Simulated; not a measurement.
# HfO2 (P4_2/nmc): pressure against volume, fitted and tested on a withheld row

System: HfO2 (P4_2/nmc), 4 O and 2 Hf in the cell. From the study “Phonons of HfO2 (P4_2/nmc) against volume”.

Method: DFT LDA, scalar-relativistic, plane waves, PAW; PAW set soft_1. Settings shared by all rows: cutoff 420 eV. Spin-orbit coupling is left out, which can matter for the heavy elements here. The PAW files were made for PBE; the program adapts parts of them to the functional of the run, but their partial waves stay those of PBE, an approximation that was not tested in this session. Only the zone centre was solved, so an instability at another wavevector cannot show here.

Each row is one cell with its response, relaxed at fixed volume as far as symmetry leaves anything free; energies are extrapolated to zero smearing, and E0 is that at rest; the axis is the Cartesian z axis of the cell; imaginary frequencies occur in the series; shape and atoms are relaxed in each cell where symmetry leaves them free.

Computed values, one withheld:

```
volume (Å³/atom)  pressure (GPa)
          9.5793           30.21
          9.7922           22.61
          10.005           15.88
          10.218            9.91
          10.431            4.63
          10.537            2.24
          10.644           -0.01
          10.857           -4.06
          11.069               ?
          11.282          -10.66
```

Q: What pressure should the row at volume = 11.069 Å³/atom hold? Fit a suitable law to the other rows.

**Law.** The bulk modulus is B = −dP/d ln V, and it changes with volume, so the pressure is fitted as a parabola in u = ln(V/10.537). In symbols, P = c0 + c1 u + c2 u², with pressure in GPa.

**Fit.** Least squares on 9 rows gives c0 = 2.2205, c1 = -231.654 and c2 = 643.251.

```
volume (Å³/atom)          u  computed      fit  computed − fit
          9.5793  -0.095288     30.21   30.135           0.075
          9.7922  -0.073307     22.61   22.659          -0.049
          10.005  -0.051808     15.88   15.949          -0.069
          10.218  -0.030742      9.91    9.950          -0.040
          10.431  -0.010111      4.63    4.628           0.002
          10.537          0      2.24    2.220           0.020
          10.644   0.010103     -0.01   -0.054           0.044
          10.857   0.029917     -4.06   -4.134           0.074
          11.282   0.068316    -10.66  -10.603          -0.057
```

At V = 10.537, where u = 0, the slope gives B = −dP/d ln V = 232 GPa. The fit crosses zero pressure at u = 0.00986, V = 10.64 Å³/atom.

**Prediction.** At volume = 11.069 Å³/atom, u = 0.049256, so the law predicts -7.629 GPa. The computed value is -7.60 GPa, 0.029 above the prediction (0.4 % of it). The row lies between fitted rows, so this is an interpolation. The miss is smaller than the rms residual of the fit, 0.053.

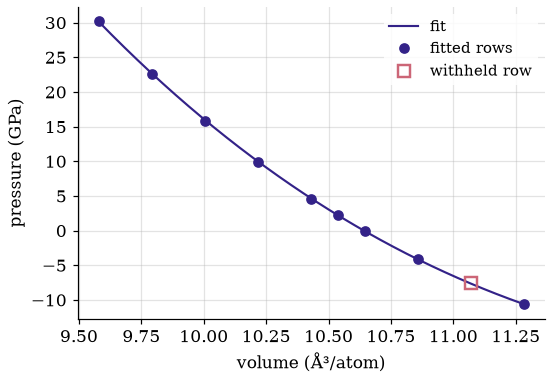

The rows, the fitted law and the withheld row.

Measured cost of this study's runs, whether or not they are used above (LDA, HfO2, 6 atoms, cutoff 420 eV), all on 8 threads of Arm Neoverse V2, shared host:

| run | k-mesh | runs | wall time |
| --- | --- | --- | --- |
| cell relaxation | 6×6×6 | 1 | 9.8 s |
| cell relaxation | 8×8×6 | 10 | 3.8 to 15 s each |
| DFPT phonons and Raman tensors | 8×8×6 | 1 | 4.5 min |
| DFPT phonons | 8×8×6 | 9 | 93 s to 1.7 min each |

[Logs are printed without paths, hosts, clocks, repeated set-up lines and the standing remarks that a program may print on its own settings, such as how far it seeks lower states.]

[Hosts, paths, dates, database ids (printed as entryN), source tags and the programs' standing remarks are cut or masked in the printed files.]
